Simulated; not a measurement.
# Cr_Si in SiC (P6_3mc): charge-transition levels and formation energies

Aim: at which Fermi levels does Cr_Si in SiC (P6_3mc) change its charge? The model is a cell of 108 host atoms with 1 Si taken out and 1 Cr put in.

Method: place-levels on r2SCAN runs: charge-transition levels and formation energies with image-charge correction and potential alignment at the atomic sites; PAW set soft_1.

Experimental background.

“Charge spill-out and work function of few-layer graphene on SiC(0001)” (2018, arxiv:1806.04908) quotes from earlier work for SiC, 6H (bulk crystal, literature): band gap (indirect gap, experimental literature value) 3.03 eV [Literature value cited in passing in the theory part; temperature and measurement method …].

## Step 1: The starting structure

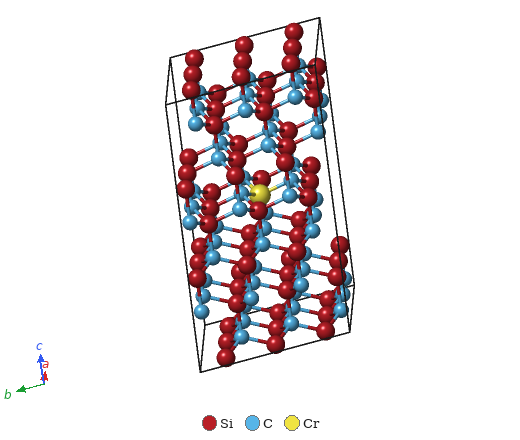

The starting structure, seen from a free direction (silicon red, carbon blue, chromium yellow). Some periodic images of atoms are drawn too.

The cell holds 108 atoms: 53 Si, 54 C and 1 Cr. Its edges and angles: a = 9.236 Å, b = 9.236 Å, c = 15.108 Å, α = 90.0°, β = 90.0°, γ = 120.0°. It derives from SiC (space group P6_3mc). Nearest the centre at fractional (0.667, 0.667, 0.500): Cr101 at 0.00 Å, C71 at 1.89 Å, C107 at 1.89 Å, C59 at 1.89 Å, C104 at 1.89 Å, Si77 at 3.08 Å, Si53 at 3.08 Å, Si5 at 3.08 Å.

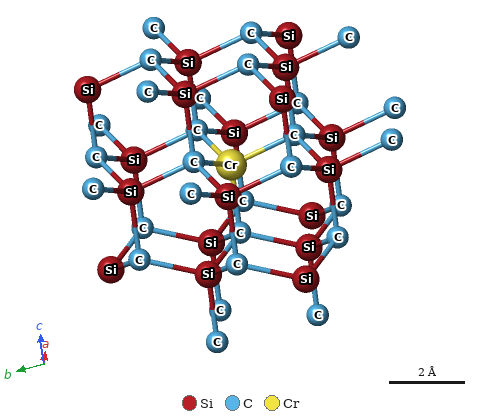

The atoms within 5 Å of the centre.

Screening for the image-charge correction: ε∞ = (7.09, 7.09, 7.35), ε0 = (10.43, 10.43, 10.95), computed on the host (DFPT, PBEsol, on the r2SCAN cell), and a cell off the functional's own equilibrium shifts the ionic part.

The cell's shortest repeat is 9.2 Å.

## Step 2: Charge states

A transition level is the Fermi level at which two charge states cost the same, so each charge needs its own total energy, at its own relaxed structure.

Each atom starts 0.05 Å or so off its site in a random direction: a symmetric start keeps its symmetry, and would miss off-centre moves and Jahn–Teller distortions. Forces are taken at one point at (¼, ¼, ¼). The cell holds 1 electron more than the neutral one, with a uniform background that keeps it neutral on the whole. The electron count is odd, so at least one spin is unpaired; this run locks the moment at 1 μB.

The sampling was tested on the host first: at the k-points planned (1x1x1 shifted 0.25 0.25 0.25) its energy lies -0.041 eV an atom from the dense-mesh value, a large miss, so this sampling is coarse for the host.

One state's input; the others differ in charge, spin, start and seed, and in occupations where the table says so.

Contents of qm1_M1.relax/input.yaml:

```yaml
crystal:
  lattice:
    - [3.07866498, 0.0, 0.0]
    - [-1.53933249, 2.66620208, 0.0]
    - [0.0, 0.0, 15.1078644]
  atoms:
    - { symbol: Si, position: [0.33333333, 0.66666667, 0.8329854] }
    - { symbol: Si, position: [0.66666667, 0.33333333, 0.3329854] }
    - { symbol: Si, position: [0.66666667, 0.33333333, 0.66650102] }
    - { symbol: Si, position: [0.33333333, 0.66666667, 0.16650102] }
    - { symbol: Si, position: [0.0, 0.0, 0.49972248] }
    - { symbol: Si, position: [0.0, 0.0, 0.99972248] }
    - { symbol: C, position: [0.0, 0.0, 0.87436694] }
    - { symbol: C, position: [0.0, 0.0, 0.37436694] }
    - { symbol: C, position: [0.33333333, 0.66666667, 0.70799668] }
    - { symbol: C, position: [0.66666667, 0.33333333, 0.20799668] }
    - { symbol: C, position: [0.66666667, 0.33333333, 0.54152848] }
    - { symbol: C, position: [0.33333333, 0.66666667, 0.04152848] }
  supercell: [3, 3, 1]
  defects: [{ substitution: { at: 100, symbol: Cr } }]
total_charge: -1
basis:
  ecutwfc: 500
  xc_grid: 2
hamiltonian:
  xc: r2scan
  pseudopotentials: { kind: paw, paw: { folder: soft_1 } }
kpoints:
  mp_grid: { grid: [1, 1, 1], shift: [0.25, 0.25, 0.25] }
magnetization:
  spin_polarized: true
  initial_magnetization: 1
  spin_locking: { lock_magnetization: hard }
scf:
  occupations: { method: fixed }
  max_iter: 60
output:
  forces: true
  charged_corrections:
    epsilon: [7.09, 7.09, 7.35]
    static_epsilon: [10.43, 10.43, 10.95]
relax:
  f_tol: 0.02
  max_steps: 80
  random_displacement: { amplitude: 0.05, seed: 210 }
checkpoint:
  write: "../qm1_M1.relax.run"
  compress: false
  write_wavefunctions: true
  write_every: 100000
```

The run is started by

```
$ dft run input.yaml --threads 4 --pin off --max-ram 15073MiB --backend cpu --events-out ev --progress --plain --runs-dir out
```

Defect states can disperse in a cell of this size, so the energy is taken again at a 2×2×2 shifted mesh, on the relaxed structure.

The run of this state that the levels use, under r2SCAN:

Contents of qm1_M1.point/input.yaml:

```yaml
crystal:
  checkpoint: "../qm1_M1.relax.run"
  host: checkpoint
total_charge: -1
basis:
  ecutwfc: 500
  xc_grid: 2
hamiltonian:
  xc: r2scan
  pseudopotentials: { kind: paw, paw: { folder: soft_1 } }
kpoints:
  mp_grid: { grid: [2, 2, 2], shift: [0.5, 0.5, 0.5] }
magnetization:
  spin_polarized: true
  initial_magnetization: 1
  spin_locking: { lock_magnetization: hard }
scf:
  occupations: { method: fermi_dirac, width: 0.01 }
  max_iter: 60
output:
  forces: true
  eigenvalues: true
  charged_corrections:
    epsilon: [7.09, 7.09, 7.35]
    static_epsilon: [10.43, 10.43, 10.95]
    defect_position: [0.666667, 0.666667, 0.499722]
  eigenstates: { localisation: true }
  populations: true
  efg: {}
checkpoint:
  read: "../qm1_M1.relax.run"
  write: "../qm1_M1.point.run"
  compress: false
  write_wavefunctions: false
  write_every: 100000
```

Relaxations under r2SCAN at one point at (¼, ¼, ¼); times on 4 threads of Arm Neoverse V2, shared host:

```tsv
charge	moment (μB)	occupations	outcome	steps	largest displacement against the far atoms (Å)	time
−1	1	fixed	converged	6	0.09	7.5 min
0	0	fixed	converged	8	0.05	8.8 min
0	2	fixed	converged	5	0.07	6.3 min
+1	1	fixed	converged	7	0.05	7.7 min
```

Single points under r2SCAN at a 2×2×2 shifted mesh; times on 4 threads of Arm Neoverse V2, shared host:

```tsv
charge	moment (μB)	occupations	outcome	time
−1	1	fermi-dirac	converged	27 min
0	0	fermi-dirac	converged	3.9 min
0	2	fermi-dirac	converged	7.4 min
+1	1	fermi-dirac	converged	7.8 min
```

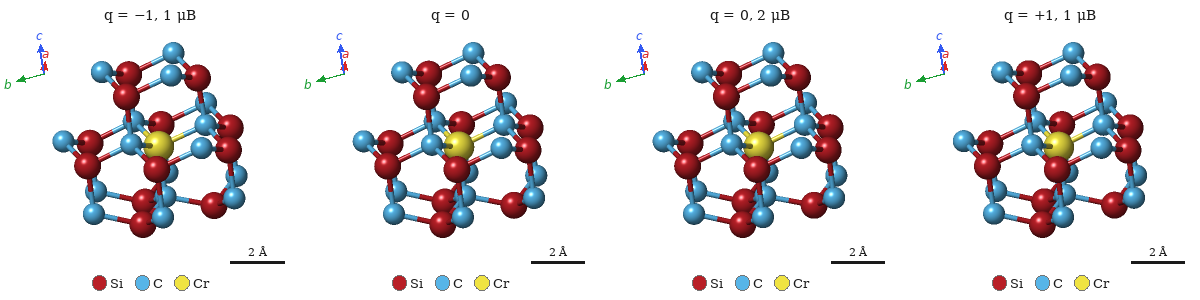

The structures near the centre after relaxation with r2SCAN, by charge.

Distances (Å) from Cr101 to the nearest atoms after relaxation with r2SCAN:

```tsv
charge	moment (μB)	1.	2.	3.	4.	5.	6.
−1	1	C 1.94	C 1.96	C 1.96	C 1.99	Si 3.05	Si 3.06
0	0	C 1.91	C 1.92	C 1.92	C 1.94	Si 3.08	Si 3.08
0	2	C 1.93	C 1.95	C 1.95	C 1.95	Si 3.07	Si 3.07
+1	1	C 1.89	C 1.90	C 1.90	C 1.91	Si 3.09	Si 3.09
```

## Step 3: Levels against the band edges, r2SCAN

A charged cell interacts with its images and the background, and its potential has another zero than the host's. place-levels removes the first by a point-charge model, screened by the static dielectric constant since the ions have relaxed around the charge, and the second by comparing potentials at atoms far from the defect.

The host is a run of the defect-free crystal in the same cutoffs, grids and k-points, so that basis and sampling errors cancel in part in the differences. The host is run in a cell of 12 atoms on a matching mesh. Its band edges are searched through the zone by a band path, so the gap is smaller than, or equal to, that on the mesh. Chemical potentials are energies per atom of Si (diamond) and Cr (bcc, antiferromagnetic), run with the same functional and cutoff.

Contents of levels.point.yaml:

```yaml
host:
  run: host.point.run
states: [qm1_M1.point.run, q0.point.run, q0_M2.point.run, qp1_M1.point.run]
geometry_from:
  qm1_M1.point.run: qm1_M1.relax.run
  q0.point.run: q0.relax.run
  q0_M2.point.run: q0_M2.relax.run
  qp1_M1.point.run: qp1_M1.relax.run
  host.point.run: host.relax.run
chemical_potentials:
  Si:
    energy: -639.06578
    dataset: <sha256 of the dataset>
  Cr:
    energy: -3382.701291
    dataset: "<sha256 of the dataset>"
epsilon: [7.09, 7.09, 7.35]
static_epsilon: [10.43, 10.43, 10.95]
vertical:
  - { from: qm1_M1.point.run, to: qm1_M1.point_neutral.run }
  - { from: qp1_M1.point.run, to: qp1_M1.point_neutral.run }
```

The run is started by

```
$ dft place-levels levels.point.yaml -- --threads 4 --pin off --max-ram 15073MiB
```

Numbers of over 12 decimals in the logs are rounded to 6 here.

What it wrote:

```text
[... repeated set-up lines and file paths are left out, and long positions are rounded to six places ...]
(+1/0) 0.007 eV above the valence edge, 2.361 eV under the conduction edge
(0/-1) 2.455 eV above the valence edge (+2.559 eV without the band-filling correction), in the conduction band
formation energy of charge +1: +2.425 eV with the Fermi level at the valence edge
formation energy of charge 0: +2.432 eV with the Fermi level at the valence edge
formation energy of charge -1: +4.887 eV with the Fermi level at the valence edge
vertical -1 to 0: no energy, since no alignment is typed
  the change from vertical[0].from (qm1_M1.point.run) to vertical[0].to (qm1_M1.point_neutral.run): by its potential at epsilon [7.09, 7.09, 7.35] it stands at 0.620 0.710 0.562, with an rms radius of about 3.4 Å (1.8 1.8 2.3 Å across the planes of the cell's [...]
vertical +1 to 0: no energy, since no alignment is typed
  the change from vertical[1].from (qp1_M1.point.run) to vertical[1].to (qp1_M1.point_neutral.run): by its potential at epsilon [7.09, 7.09, 7.35] it stands at 0.628 0.706 0.501, with an rms radius of about 2.1 Å (1.3 1.3 1.1 Å across the planes of the cell's [...]
  edges by r2scan, gap 2.368 eV; the host is sampled to repeats of 18.47 Å
  the defect's cells are sampled to repeats of 18.47 Å, like sampling
  charge +1: -50882.5777 eV with its correction of +0.214 eV, at epsilon [10.43, 10.43, 10.95], aligned at sites: +0.0472 eV, mean over 73 atomic sites at or beyond 4.62 Å from the host's site at [0.6663, 0.6671, 0.4997] by the defect at [0.6667, 0.6667, [...]
  charge 0: +0.000 eV for its dipole among its images, -0.000 omitted
  charge -1: -50861.1428 eV with its correction of +0.068 eV, at epsilon [10.43, 10.43, 10.95], aligned at sites: +0.0984 eV, mean over 73 atomic sites at or beyond 4.62 Å from the host's site at [0.6663, 0.6671, 0.4997] by the defect at [0.6667, 0.6667, [...]
  charge 0: states[1] (q0.point.run) stands 1.488 eV higher, with a moment of 0.00 μB against 2.00
  states[1] (q0.point.run): levels filled in part (TS 0.009 eV): its energy is of no whole electron's
  of states[3] (qp1_M1.point.run): stability_check_not_made
  of states[2] (q0_M2.point.run): stability_check_not_made
  of states[0] (qm1_M1.point.run): it parts from the run at its places by a charge that spreads by about 1.8 Å along one vector (1.4 Å or more is wide), by its potential at epsilon [7.09, 7.09, 7.35], taken for that of held ions (one typed too small widens [...]
  of vertical[0].from (qm1_M1.point.run): its moments are held at its close (magnetization.spin_locking), by a field of 0.052 eV a Bohr magneton, and its energy and levels are of the state that this holds: a run that lets them go can end lower; [...]
  vertical[0].to (qm1_M1.point_neutral.run): levels filled in part (TS 0.010 eV): its energy is of no whole electron's
  of vertical[1].from (qp1_M1.point.run): stability_check_not_made
  vertical[1].to (qp1_M1.point_neutral.run): levels filled in part (TS 0.008 eV): its energy is of no whole electron's
```

It took 0.47 s on 4 threads of Arm Neoverse V2, shared host.

Levels between the charges placed, in eV above the valence top:

```tsv
	gap (eV)	(+1/0)	(0/−1)
r2SCAN	2.37	0.01	2.45
```

Corrections by state:

```tsv
charge	moment (μB)	image terms and alignment (eV)	band filling (eV)	ε used	over the lowest of its charge, as the program ranks them, band filling apart (eV)
+1	1.0	0.214	-	principal values (10.43, 10.43, 10.95)	0.000
0	2.0	0.000	-	-	0.000
−1	1.0	0.068	-0.105	principal values (10.43, 10.43, 10.95)	0.000
0	0.0	0.000	-	-	1.488
```

The charged structures listed were also run neutral, and place-levels reads from each pair, by the potential or the spins, how wide the charge is by which they differ; that can be the carrier of either run.

```tsv
charge	rms radius (Å)	spread where it is widest against the cell (Å)	wide from (Å)	reading
+1	2.1	1.29	1.39	narrow
−1	3.4	1.80	1.39	wide
```

The neutral runs of these pairs need not share the spin of the lowest neutral state, and very wide values only mean spread over the cell.

From the program's caveats on the states, each cut to its opening words:

- charge +1 (1 μB), 0 (2 μB), −1 (1 μB): flagged: stability check not made
- charge −1 (1 μB): it parts from the run at its places by a charge that spreads by about 1.8 Å along one vector (1.4 Å or more is wide), by its potential at epsilon [7.09, 7.09, [...]
- charge −1 (1 μB): a band-filling correction moves a carrier to the host's band edge, which changes its energy by -0.105 eV
- charge −1 (1 μB): the host's ions (past the first shell or, of a walk that freed a part, those that it held) aren't shown at rest: they stand up to 0.016 Å off their sites, 0.30 [...]
- charge −1 (1 μB): its moments are held at its close (magnetization.spin_locking), by a field of 0.052 eV a Bohr magneton, and its energy and levels are of the state that this [...]
- charge −1 (1 μB): flagged: look outside group

The host's formation energy from the elements is -0.356 eV per atom; it sets how far the chemical potentials can move.

Formation energies (eV), C-rich (Δμ(C) = 0.00 eV, Δμ(Si) = -0.71 eV, Δμ(Cr) = 0.00 eV):

```tsv
charge	Fermi level at the valence top	at the conduction bottom
+1	1.71	4.08
0	1.72	1.72
−1	4.17	1.81
```

Formation energies (eV), Si-rich (Δμ(Si) = 0.00 eV, Δμ(C) = -0.71 eV, Δμ(Cr) = 0.00 eV):

```tsv
charge	Fermi level at the valence top	at the conduction bottom
+1	2.42	4.79
0	2.43	2.43
−1	4.89	2.52
```

Charge transition levels, in eV, zero at the valence-band top of the host:

```tsv
	conduction bottom	valence top
Cr_Si	2.37	0.00
```

```tsv
	level	energy (eV)
Cr_Si	(+1/0)	0.01
Cr_Si	(0/−1)	2.45
```

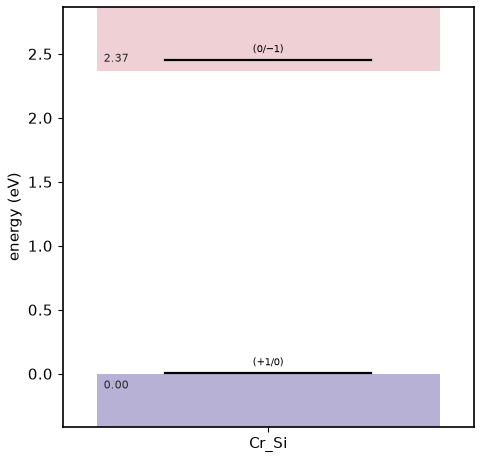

Charge transition levels. Shaded: valence and conduction bands.

## Step 4: The same at the relaxations' own k-points

The relaxations' own energies give the levels at their sampling, for comparison.

Contents of levels.relax_mesh.yaml:

```yaml
host:
  run: host.relax.run
states: [qm1_M1.relax.run, q0.relax.run, q0_M2.relax.run, qp1_M1.relax.run]
chemical_potentials:
  Si:
    energy: -639.06578
    dataset: <sha256 of the dataset>
  Cr:
    energy: -3382.701291
    dataset: "<sha256 of the dataset>"
```

The run is started by

```
$ dft place-levels levels.relax_mesh.yaml -- --threads 4 --pin off --max-ram 15073MiB
```

What it wrote:

```text
(+1/0) 0.075 eV above the valence edge, 2.303 eV under the conduction edge
[...]
formation energy of charge +1: +2.693 eV with the Fermi level at the valence edge
formation energy of charge 0: +2.768 eV with the Fermi level at the valence edge
formation energy of charge -1: +5.234 eV with the Fermi level at the valence edge
  edges by r2scan, gap 2.378 eV; the host is sampled to repeats of 16.00 Å
[... the lines on each state left out ...]
```

Elapsed: 0.15 s, on 4 threads.

Levels between neighbouring charges, in eV above the valence top:

```tsv
	gap (eV)	(+1/0)	(0/−1)
one point at (¼, ¼, ¼)	2.38	0.08	2.47
a 2×2×2 shifted mesh	2.37	0.01	2.45
```

Going from one point at (¼, ¼, ¼) to a 2×2×2 shifted mesh moves the levels that carry no band-filling term by up to 0.07 eV and formation energies against the elements by up to 0.35 eV; band-filling terms, which differ between samplings, are in these energies.

## Step 5: Summary of results

```yaml
gap_of_the_host: 2.37 eV (r2SCAN)
level_plus_1_over_0: 0.01 eV above the valence top
level_0_minus_1: 2.45 eV above the valence top, past the conduction bottom (2.56 eV above the valence top without the band-filling term)
lowest_of_the_charges_placed_just_above_the_valence_top_0p02_ev: 0
lowest_of_the_charges_placed_just_below_the_conduction_bottom_0p02_ev: 0
lowest_formation_energy_at_mid_gap_of_the_charges_run_c_rich: 1.72 eV
lowest_formation_energy_at_mid_gap_of_the_charges_run_si_rich: 2.43 eV
```

In words: Of the charges placed (−1, 0 and +1), 0 is the lowest from 0.02 eV above the valence top to 0.02 eV below the conduction bottom, a gap of 2.37 eV. (+1/0) lies 0.01 eV from a band edge, less than the doubt on such levels. States placed: +1 at 1 μB; 0 at 2 μB and 0 μB; −1 at 1 μB. Other spin states or structures, where not listed, weren't placed. The program finds carriers beyond a band edge of the host and adds a band-filling term at charge −1 (-0.10 eV); steps to such a charge show no bound level, and a defect level inside a band would be read the same way. Cr is taken at its element; compounds, which aren't counted here, bound the chemical potentials and would shift these formation energies. Going from one point at (¼, ¼, ¼) to a 2×2×2 shifted mesh moves the levels that carry no band-filling term by up to 0.07 eV and formation energies against the elements by up to 0.35 eV; band-filling terms, which differ between samplings, are in these energies. Limits: r2SCAN makes the gap too small and tends to spread out bound carriers; force components of up to 0.35 eV/Å remain in a run at the final settings.

Calculation against experiment:

| quantity | measured | r2SCAN |
| --- | --- | --- |
| band gap (least gap of the host) (eV) | 3.03 | 2.37 (-0.66 eV) |

Measured values from arxiv:1806.04908 (2018).

**Verdict.** The band gap is off by -0.66 eV: a clear miss. Local and semilocal functionals usually give gaps below the measured ones. Zero-point and thermal motion shift the measured gap.

[Logs are printed without paths, hosts, clocks, repeated set-up lines and the standing remarks that a program may print on its own settings, such as how far it seeks lower states.]

[Hosts, paths, dates, database ids (printed as entryN), source tags and the programs' standing remarks are cut or masked in the printed files.]

[Where a table of states has a column of steps, it counts the stored structures, which are thinned; the runs took as many ionic steps or more.]

[A defect's name tells the site on which it was built; relaxed atoms can leave that site.]

[For some hosts the program warned that the k-mesh of the response run may be too coarse for force constants and the static dielectric constant; such warnings are not shown here.]
